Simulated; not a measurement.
## C4H3N: single-point calculation

System: C4H3N, SMILES CC#CC#N.
Method: RHF-CCSD(T), frozen core/def2-TZVPP.

The geometry is a minimum found at another level. The geometry comes from this level: PBE0-D4/def2-TZVP.

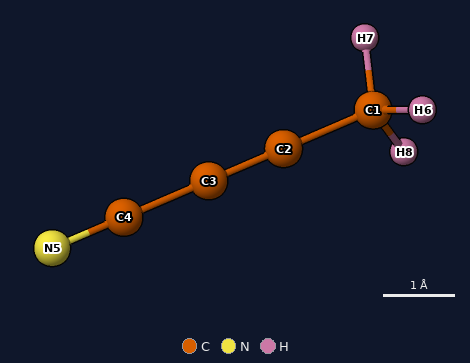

The structure (ball-and-stick view, seen at a tilt; atoms are numbered from 1 in the order of the input). Bond lengths as drawn: C–C 1.20 to 1.44 Å, C–H 1.09 Å and C–N 1.16 Å.

## Input
```yaml
crystal:
  periodic: [false, false, false]
  atoms:
    - {symbol: C, position_ang: [-0.530351, -0.828730, 1.152093]}
    - {symbol: C, position_ang: [-0.025783, -0.039486, 0.055119]}
    - {symbol: C, position_ang: [0.395977, 0.619666, -0.861116]}
    - {symbol: C, position_ang: [0.874703, 1.366947, -1.900276]}
    - {symbol: N, position_ang: [1.279559, 1.998606, -2.778819]}
    - {symbol: H, position_ang: [-0.456350, -0.273988, 2.090553]}
    - {symbol: H, position_ang: [0.041197, -1.754388, 1.254126]}
    - {symbol: H, position_ang: [-1.578952, -1.088629, 0.988319]}
basis:
  gaussian: {orbitals: def2-TZVPP}
correlation: {method: ccsd_t}
```

Machine: 2 threads of Intel Xeon @ 2.50GHz, 11 GiB of memory available, shared host.

Launch command:
```bash
dft run in.yaml --threads 2 --pin off --events-out ev --progress --plain --max-ram 4352MiB
```

## The program's output
```
Functional definition: HF
  name "HF"
  cite "Fock, Z. Phys. 61, 126 (1930) doi:10.1007/BF01340294"
  parent pbe
  exchange = exact_x
  correlation = 0
1202 factors; integrals over basis functions are off by at most 1.0e-3 eV
mean field evaluation 1: about -5647.5118 eV, gradient 3.4e1 eV
mean field evaluation 2: about -5647.8634 eV, gradient 3.4e1 eV
mean field evaluation 4: about -5650.9953 eV, gradient 6.3e0 eV
mean field evaluation 8: about -5651.1176 eV, gradient 6.3e-1 eV
mean field evaluation 16: about -5651.1188 eV, gradient 2.4e-6 eV
mean field -5651.11878123 eV, -207.6747847444 hartree, gradient 2.4e-6 eV, S^2 0.000000; 0 other end points of the search recorded, 0 dependent functions left out; unrestricted orbitals would lower it
5 core orbitals not correlated: weight in the atoms' cores, before any rotation towards them, 1.000 or more for the frozen orbitals, at most 0.000 for the correlated occupied ones
reference -5651.11878123 eV, -207.6747847444 hartree; 12, 12 occupied and 180, 180 virtual orbitals, 1202 factors
second order -21.88834470 eV of doubles, -0.00000000 eV of singles
cycle   1  -21.33237520 eV  change    5.6e-1 eV  update   1.3e-1
cycle   2  -22.02655526 eV  change   -6.9e-1 eV  update   4.2e-2
cycle   3  -22.18211169 eV  change   -1.6e-1 eV  update   1.8e-2
cycle   4  -22.18613043 eV  change   -4.0e-3 eV  update   6.1e-3
cycle   5  -22.18990940 eV  change   -3.8e-3 eV  update   2.5e-3
cycle   6  -22.19128243 eV  change   -1.4e-3 eV  update   6.3e-4
cycle   7  -22.19128748 eV  change   -5.0e-6 eV  update   2.5e-4
cycle   8  -22.19126808 eV  change    1.9e-5 eV  update   8.8e-5
cycle   9  -22.19129764 eV  change   -3.0e-5 eV  update   3.3e-5
cycle  10  -22.19127248 eV  change    2.5e-5 eV  update   1.3e-5
cycle  11  -22.19126063 eV  change    1.2e-5 eV  update   4.2e-6
```

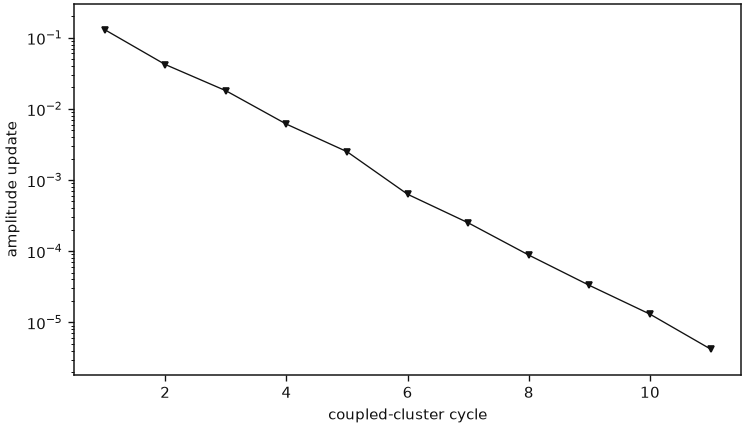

Convergence of the coupled-cluster equations: amplitude update against the coupled-cluster cycle. The residual falls at every step.

```
perturbative correction -1.19648891 eV, -0.0439701565 hartree
Total energy: -5674.50653077 eV, -208.5342686872 hartree
```

## Summary

- outcome: converged
- total energy: −5674.5065 eV
- mean-field energy: −5651.1188 eV
- CCSD correlation: −22.1913 eV
- (T) correction: −1.1965 eV
- T1 diagnostic: 0.013
- SCF solution under orbital rotations: stable within restricted orbitals
- wall time: 72 s (CPU time 2.3 min)
- peak memory: 2.5 GiB
